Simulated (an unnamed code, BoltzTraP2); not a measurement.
**AgI (Iodargyrite): deformation potentials from strained cells**

What does a small strain do to the gap and valleys of AgI (Iodargyrite)?

Program: the unnamed code. Level of theory: DFT PBE, scalar-relativistic, plane waves, PAW. Results are calculated unless marked as measured.

The database entry behind the starting cell is an old determination (1935), so it need not match the best structure at ambient conditions.

## 1. The structure

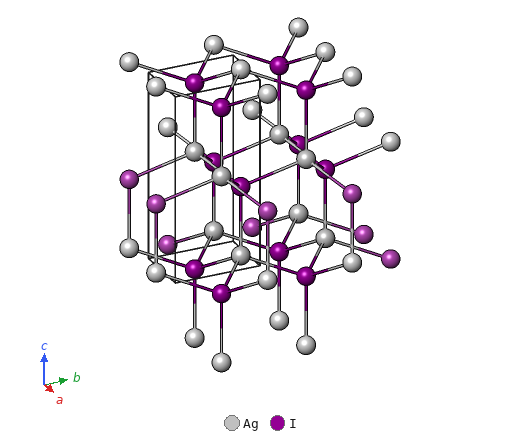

The starting structure, seen slightly off an axis (silver light grey, iodine purple). 2×2×1 cells are drawn. Some periodic images of atoms are drawn too.

## 2. The cell as tabulated

The cell keeps its given size, so that the results do not carry the functional's error in volume. The ions relax in it.

The input, input.yaml:

```yaml
crystal:
  lattice:
    - [4.59, 0.0, 0.0]
    - [-2.295, 3.975057, 0.0]
    - [0.0, 0.0, 7.52]
  atoms:
    - { symbol: Ag, position: [0.666667, 0.333333, 0.63] }
    - { symbol: Ag, position: [0.333333, 0.666667, 0.13] }
    - { symbol: I, position: [0.666667, 0.333333, 0.0] }
    - { symbol: I, position: [0.333333, 0.666667, 0.5] }
kpoints:
  mp_grid: { grid: [9, 9, 4] }
hamiltonian:
  xc: pbe
scf:
  occupations: { method: gaussian, width: 0.02 }
output:
  forces: true
  stress: true
  eigenvalues: true
  populations: true
  write_density: true
  write_potential: true
  elf: true
  volumetric_format: npy
relax:
  adjacent_minimum: "off"
  f_tol: 0.001
  max_steps: 60
```

Run with:

```console
$ dft run input.yaml --threads 2 --pin off --max-ram 5120MiB --backend cpu --events-out ev --progress --plain --runs-dir out
```

Numbers of over 12 decimals in the logs are rounded to 6 here.

Output:

```text
[...]
atoms:
    - { symbol: Ag, position: [0.666667, 0.333333, 0.627934] }
    - { symbol: Ag, position: [0.333333, 0.666667, 0.127934] }
    - { symbol: I, position: [0.666667, 0.333333, 0.00206577] }
    - { symbol: I, position: [0.333333, 0.666667, 0.502066] }
--- Löwdin populations: 4 sites ---
  site symbol       q [e]
     0     Ag     18.5312
     1     Ag     18.5312
     2      I     17.3344
     3      I     17.3344
  spilling = 0.003736 (of n_electrons = 72.000000)
[key lines of the parts left out:]
SCF converged after 4 iterations
Free energy (F): -30207.966440 eV
Fermi energy:    7.467199 eV
P = ⅓ Tr σ = 1.8143 GPa (18.143 kbar)
```

The job ended after 12 s (2 threads of AMD EPYC 9R45, shared host; peak memory 0.56 GiB; 23 s of CPU time).

Step by step:

```tsv
step	energy less that of the first step (eV)	largest force component (eV/Å)
1	0.0000	0.0824
2	-0.0024	0.0139
3	-0.0025	0.0007
4	-0.0025	0.0006
```

The run keeps the 12 symmetry operations that it works with, so distortions that break them were not tested.

The atoms that moved most (Å):

```tsv
atom	dx	dy	dz	length
I4	0.000	0.000	0.016	0.016
Ag2	0.000	0.000	-0.016	0.016
Ag1	0.000	0.000	-0.016	0.016
I3	0.000	0.000	0.016	0.016
```

The relaxed structure:

```xyz
4
Lattice="4.5900 0.0000 0.0000 -2.2950 3.9751 0.0000 0.0000 0.0000 7.5200" Properties=species:S:1:pos:R:3 pbc="T T T"
Ag    2.2950    1.3250    4.7221
Ag    0.0000    2.6500    0.9621
I     2.2950    1.3250    0.0155
I     0.0000    2.6500    3.7755
```

Numbers from this step:

```yaml
free_energy: -30207.9664 eV
pressure: 1.814 GPa
energy_per_atom: -7551.9916 eV
volume_per_atom: 34.30 Å³
vbm_k: 0, 0, 0
cbm_k: 0, 0, 0
gap_on_the_ground_state_mesh: 1.367 eV
direct_gap_on_the_ground_state_mesh: 1.367 eV
```

The relaxation ends 0.6 meV an atom lower, with a largest force component of 6.4e-4 eV/Å.

## 3. Curvature at the band edges

Central differences along 13 directions give the curvature at each extremum. Two step lengths are used, which the caption names.

The input, input.yaml:

```yaml
crystal:
  lattice:
    - [4.590000229, 0.0, 0.0]
    - [-2.2950001145, 3.9750568017, 0.0]
    - [0.0, 0.0, 7.52]
  atoms:
    - { symbol: Ag, position: [0.6666666667, 0.3333333333, 0.627934231] }
    - { symbol: Ag, position: [0.3333333333, 0.6666666667, 0.127934231] }
    - { symbol: I, position: [0.6666666667, 0.3333333333, 0.002065769] }
    - { symbol: I, position: [0.3333333333, 0.6666666667, 0.502065769] }
kpoints:
  mp_grid: { grid: [9, 9, 4] }
hamiltonian:
  xc: pbe
scf:
  occupations: { method: gaussian, width: 0.01 }
  n_extra_bands: 10
output:
  eigenvalues: true
  eigenstates:
    kpoints:
      - [0.0, 0.0, 0.0]
      - [0.00584417, -0.002922085, 0.0]
      - [0.0, 0.0050612, 0.0]
      - [0.0, 0.0, 0.009574761]
      - [0.004132452, 0.001512582, 0.0]
      - [0.004132452, -0.005645035, 0.0]
      - [0.004132452, -0.002066226, 0.006770379]
      - [0.004132452, -0.002066226, -0.006770379]
      [... 98 more points cut here ...]
checkpoint:
  read: start.run
  write: ck
  compress: false
  write_wavefunctions: false
  write_every: 100000
```

Output:

```text
Warning: checkpoint.read: basis.xc_grid differs: saved 2, current 1 (points along each axis for each point of the dense box; where the key is left out runs that use forces, runs that use the stress, dielectric runs by a finite field, finite-displacement phonons, runs of phonons.displacement_patterns under a GGA or a meta-GGA, phonons by method: dfpt, dielectric runs by the response, runs on support functions, runs on [...]
[...]
--- Band table (eV; the first three rows and the last of 36) ---
  k-point 0: bands = [... 32 lower, 6.0684, 6.7161, 6.7836, 6.7836, 8.1506, 9.4320, 12.5569, 12.5569, ... 6 higher]
  k-point 1: bands = [... 32 lower, 6.1678, 6.1678, 6.6728, 6.6728, 8.8101, 9.4811, 12.3377, 12.6253, ... 6 higher]
  k-point 2: bands = [... 32 lower, 6.4146, 6.4146, 6.4146, 6.4146, 9.4470, 9.4470, 12.4244, 12.4244, ... 6 higher]
  k-point 35: bands = [... 32 lower, 4.8587, 4.8587, 5.6475, 5.6475, 10.7135, 10.7135, 12.4759, 12.4759, ... 6 higher]
[key lines of the parts left out:]
SCF converged after 3 iterations
Free energy (F): -30207.966451 eV
Fermi energy:    7.467124 eV
```

The job ended after 10 s (2 threads; peak memory 0.65 GiB; 20 s of CPU time).

Numbers from this step:

```yaml
free_energy: -30207.9665 eV
gap: 1.367 eV
least_direct_gap_at_the_extrema: 1.367 eV
```

Principal masses from central differences at 0.008 and 0.03 1/Å; none where several bands meet, where no mass tensor could be fitted or where the gap at the point is too small for a parabola. Band extrema:

```tsv
band	point	k1	k2	k3	valleys in the zone	degeneracy	E - E_VBM (eV)	direct gap there (eV)	m1 (m_e)	m2 (m_e)	m3 (m_e)	DOS mass of one valley (m_e)	conductivity mass (m_e)	non-parabolicity (1/eV)
conduction	Γ	0	0	0	1	1	1.367	1.367	0.161	0.173	0.173	0.169	0.169	-
valence	Γ	0	0	0	1	2	0	1.367	-	-	-	-	-	-
```

The refined gap is 1.367 eV, within a few meV of the value on the ground-state mesh. Spin–orbit coupling is left out, and with these heavy atoms it can move the edges and change the masses.

## 4. Strained cell: uniform, +0.5 %

Uniform scaling of the cell gives the volume potentials and the stiffness against it.

The cell differs from the one that the last finished run ended in (a 4.590 → 4.613 Å, b 4.590 → 4.613 Å, c 7.520 → 7.558 Å).

The input, input.yaml:

```yaml
crystal:
  lattice:
    - [4.6129502301, 0.0, 0.0]
    - [-2.3064751151, 3.9949320857, 0.0]
    - [0.0, 0.0, 7.5576]
  atoms:
    - { symbol: Ag, position: [0.6666666667, 0.3333333333, 0.627934231] }
    - { symbol: Ag, position: [0.3333333333, 0.6666666667, 0.127934231] }
    - { symbol: I, position: [0.6666666667, 0.3333333333, 0.002065769] }
    - { symbol: I, position: [0.3333333333, 0.6666666667, 0.502065769] }
kpoints:
  mp_grid: { grid: [6, 6, 4] }
hamiltonian:
  xc: pbe
scf:
  occupations: { method: gaussian, width: 0.01 }
  n_extra_bands: 8
output:
  forces: true
  stress: true
  eigenvalues: true
  eigenstates: { kpoints: [[0.0, 0.0, 0.0], [0.0, 0.0, 0.0]] }
  write_potential: true
  volumetric_format: npy
relax:
  adjacent_minimum: "off"
  f_tol: 0.002
  max_steps: 30
```

Output:

```text
[...]
Crystal: 4 atoms, lattice volume = 139.275 Å³
Basis set: ecut = 420 eV, 2743 PW (Γ), exchange–correlation on 64×64×108 points (8 copies of the dense FFT grid, shifted against one another)
Bands: 44, of which v1, the nominal top of the filled ones, is band 36 counted from 1 (35 counted from 0)
Symmetry: 12 space group operations
[...]
--- Relaxed structure (2 steps of the walk, 2 accepted, 0 SCFs on fresh bases) ---
  F+E_penalty+E_count = -30207.98558283 eV   max|allowed force component| = 7.289e-4 eV/Å
  atoms:
    - { symbol: Ag, position: [0.666667, 0.333333, 0.627934231] }
    - { symbol: Ag, position: [0.333333, 0.666667, 0.127934231] }
    - { symbol: I, position: [0.666667, 0.333333, 0.002065769] }
    - { symbol: I, position: [0.333333, 0.666667, 0.502065769] }
[key lines of the parts left out:]
SCF converged after 3 iterations
Free energy (F): -30207.985583 eV
Fermi energy:    7.246909 eV
P = ⅓ Tr σ = 1.3113 GPa (13.113 kbar)
```

Run time: 3.6 s. Hardware: 2 threads; peak memory 0.49 GiB.

Hardly anything moved in the relaxation; the energy changed by under 0.2 meV an atom.

From the run's Fermi level; bands 1 to 36 are filled. Levels at the listed points:

```tsv
k1	k2	k3	band 34 (eV)	band 35 (eV)	band 36 (eV)	band 37 (eV)	band 38 (eV)	band 39 (eV)
0	0	0	-0.7479	-0.683	-0.683	0.683	1.974	5.114
0	0	0	-0.7479	-0.683	-0.683	0.683	1.974	5.114
```

The pressure is 1.31 GPa.

## 5. Strained cell: uniform, -0.5 %

The opposite sign, so that central differences cancel the even orders.

The cell differs from the one that the last finished run ended in (a 4.613 → 4.567 Å, b 4.613 → 4.567 Å, c 7.558 → 7.482 Å).

Edit input.yaml of step 4 so:

```diff
@@ -2,5 +2,5 @@
   lattice:
-    - [4.6129502301, 0.0, 0.0]
-    - [-2.3064751151, 3.9949320857, 0.0]
-    - [0.0, 0.0, 7.5576]
+    - [4.5670502278, 0.0, 0.0]
+    - [-2.2835251139, 3.9551815177, 0.0]
+    - [0.0, 0.0, 7.4824]
   atoms:
```

Output:

```text
[...]
Crystal: 4 atoms, lattice volume = 135.158 Å³
Basis set: ecut = 420 eV, 2671 PW (Γ), exchange–correlation on 64×64×108 points (8 copies of the dense FFT grid, shifted against one another)
Bands: 44, of which v1, the nominal top of the filled ones, is band 36 counted from 1 (35 counted from 0)
Symmetry: 12 space group operations
[...]
--- Relaxed structure (2 steps of the walk, 2 accepted, 0 SCFs on fresh bases) ---
  F+E_penalty+E_count = -30207.93866274 eV   max|allowed force component| = 1.289e-3 eV/Å
  atoms:
    - { symbol: Ag, position: [0.666667, 0.333333, 0.627934] }
    - { symbol: Ag, position: [0.333333, 0.666667, 0.127934] }
    - { symbol: I, position: [0.666667, 0.333333, 0.00206577] }
    - { symbol: I, position: [0.333333, 0.666667, 0.502066] }
[key lines of the parts left out:]
SCF converged after 3 iterations
Free energy (F): -30207.938663 eV
Fermi energy:    7.693075 eV
P = ⅓ Tr σ = 2.3694 GPa (23.694 kbar)
```

Run time: 3.5 s. Hardware: 2 threads; peak memory 0.49 GiB.

No atom moved by 0.005 Å in the relaxation.

From the run's Fermi level; bands 1 to 36 are filled. Levels at the listed points:

```tsv
k1	k2	k3	band 34 (eV)	band 35 (eV)	band 36 (eV)	band 37 (eV)	band 38 (eV)	band 39 (eV)
0	0	0	-0.7544	-0.6839	-0.6839	0.6838	1.954	5.064
0	0	0	-0.7544	-0.6839	-0.6839	0.6838	1.954	5.064
```

The pressure is 2.37 GPa.

## 6. Strained cell: along x, +0.5 %

A stretch along x gives the potentials and stresses for that axis.

The cell differs from the one that the last finished run ended in (a 4.567 → 4.613 Å, b 4.567 → 4.596 Å, c 7.482 → 7.520 Å).

Edit input.yaml of step 5 so:

```diff
@@ -2,5 +2,5 @@
   lattice:
-    - [4.5670502278, 0.0, 0.0]
-    - [-2.2835251139, 3.9551815177, 0.0]
-    - [0.0, 0.0, 7.4824]
+    - [4.6129502301, 0.0, 0.0]
+    - [-2.3064751151, 3.9750568017, 0.0]
+    - [0.0, 0.0, 7.52]
   atoms:
```

Output:

```text
[...]
Crystal: 4 atoms, lattice volume = 137.892 Å³
Basis set: ecut = 420 eV, 2731 PW (Γ), exchange–correlation on 64×64×108 points (8 copies of the dense FFT grid, shifted against one another)
Bands: 44, of which v1, the nominal top of the filled ones, is band 36 counted from 1 (35 counted from 0)
Symmetry: 4 space group operations
[...]
--- Relaxed structure (3 steps of the walk, 3 accepted, 0 SCFs on fresh bases) ---
  F+E_penalty+E_count = -30207.97272555 eV   max|allowed force component| = 1.465e-4 eV/Å
  atoms:
    - { symbol: Ag, position: [0.666538, 0.333077, 0.627582] }
    - { symbol: Ag, position: [0.333462, 0.666923, 0.127582] }
    - { symbol: I, position: [0.667651, 0.335303, 0.00241836] }
    - { symbol: I, position: [0.332349, 0.664697, 0.502418] }
[key lines of the parts left out:]
SCF converged after 4 iterations
Free energy (F): -30207.972726 eV
Fermi energy:    7.395388 eV
P = ⅓ Tr σ = 1.6469 GPa (16.469 kbar)
```

Wall time 9.4 s (2 threads); peak memory 0.56 GiB.

Step by step:

```tsv
step	energy less that of the first step (eV)	largest force component (eV/Å)
1	0.0000	0.0221
2	-0.0002	0.0026
3	-0.0002	0.0001
```

The run keeps the 4 symmetry operations that it works with, so distortions that break them were not tested.

The relaxed structure:

```cif
data_structure
_symmetry_space_group_name_H-M 'P 1'
_symmetry_Int_Tables_number 1
_cell_length_a 4.6130
_cell_length_b 4.5957
_cell_length_c 7.5200
_cell_angle_alpha 90.000
_cell_angle_beta 90.000
_cell_angle_gamma 120.124
_cell_volume 137.89
loop_
_atom_site_label
_atom_site_type_symbol
_atom_site_fract_x
_atom_site_fract_y
_atom_site_fract_z
_atom_site_occupancy
Ag1 Ag 0.66654 0.33308 0.62758 1
Ag2 Ag 0.33346 0.66692 0.12758 1
I3 I 0.66765 0.33530 0.00242 1
I4 I 0.33235 0.66470 0.50242 1
```

From the run's Fermi level; bands 1 to 36 are filled. Levels at the listed points:

```tsv
k1	k2	k3	band 34 (eV)	band 35 (eV)	band 36 (eV)	band 37 (eV)	band 38 (eV)	band 39 (eV)
0	0	0	-0.7517	-0.6896	-0.6822	0.6822	1.951	5.066
0	0	0	-0.7517	-0.6896	-0.6822	0.6822	1.951	5.066
```

From the first step to the last the energy fell by 0.000 eV, and the largest move was 0.008 Å (I3 and 1 other atom alike).

## 7. Strained cell: along x, -0.5 %

The same strain reversed: the difference of the two runs gives the linear term.

The cell differs from the one that the last finished run ended in (a 4.613 → 4.567 Å, b 4.596 → 4.584 Å, γ 120.1 → 119.9°).

Edit input.yaml of step 6 so:

```diff
@@ -2,4 +2,4 @@
   lattice:
-    - [4.6129502301, 0.0, 0.0]
-    - [-2.3064751151, 3.9750568017, 0.0]
+    - [4.5670502278, 0.0, 0.0]
+    - [-2.2835251139, 3.9750568017, 0.0]
     - [0.0, 0.0, 7.52]
```

Output:

```text
[...]
Crystal: 4 atoms, lattice volume = 136.520 Å³
Basis set: ecut = 420 eV, 2699 PW (Γ), exchange–correlation on 64×64×108 points (8 copies of the dense FFT grid, shifted against one another)
Bands: 44, of which v1, the nominal top of the filled ones, is band 36 counted from 1 (35 counted from 0)
Symmetry: 4 space group operations
[...]
--- Relaxed structure (3 steps of the walk, 3 accepted, 0 SCFs on fresh bases) ---
  F+E_penalty+E_count = -30207.95718078 eV   max|allowed force component| = 3.912e-4 eV/Å
  atoms:
    - { symbol: Ag, position: [0.666778, 0.333557, 0.628299] }
    - { symbol: Ag, position: [0.333222, 0.666443, 0.128299] }
    - { symbol: I, position: [0.665678, 0.331357, 0.00170116] }
    - { symbol: I, position: [0.334322, 0.668643, 0.501701] }
[key lines of the parts left out:]
SCF converged after 4 iterations
Free energy (F): -30207.957181 eV
Fermi energy:    7.543715 eV
P = ⅓ Tr σ = 1.9958 GPa (19.958 kbar)
```

Run time: 9.5 s. Hardware: 2 threads; peak memory 0.56 GiB; 18 s of CPU time.

Step by step:

```tsv
step	energy less that of the first step (eV)	largest force component (eV/Å)
1	0.0000	0.0235
2	-0.0002	0.0025
3	-0.0002	0.0004
```

The run keeps the 4 symmetry operations that it works with, so distortions that break them were not tested.

Final coordinates:

```xyz
4
Lattice="4.5671 0.0000 0.0000 -2.2835 3.9751 0.0000 0.0000 0.0000 7.5200" Properties=species:S:1:pos:R:3 pbc="T T T"
Ag    2.2835    1.3259    4.7248
Ag    0.0000    2.6492    0.9648
I     2.2835    1.3172    0.0128
I     0.0000    2.6579    3.7728
```

From the run's Fermi level; bands 1 to 36 are filled. Levels at the listed points:

```tsv
k1	k2	k3	band 34 (eV)	band 35 (eV)	band 36 (eV)	band 37 (eV)	band 38 (eV)	band 39 (eV)
0	0	0	-0.7537	-0.6883	-0.6808	0.6808	1.975	5.068
0	0	0	-0.7537	-0.6883	-0.6808	0.6808	1.975	5.068
```

First to last step the energy falls by 0.000 eV; the largest move, 0.008 Å, is that of I4 and 1 other atom alike.

[end of part 1 of 2]

[Launcher and loader lines and one remark on files are left out of these logs.]

[Logs are printed without paths, hosts, clocks, repeated set-up lines and the standing remarks that a program may print on its own settings, such as how far it seeks lower states.]

[Hosts, paths, dates, database ids (printed as entryN), source tags and the programs' standing remarks are cut or masked in the printed files.]
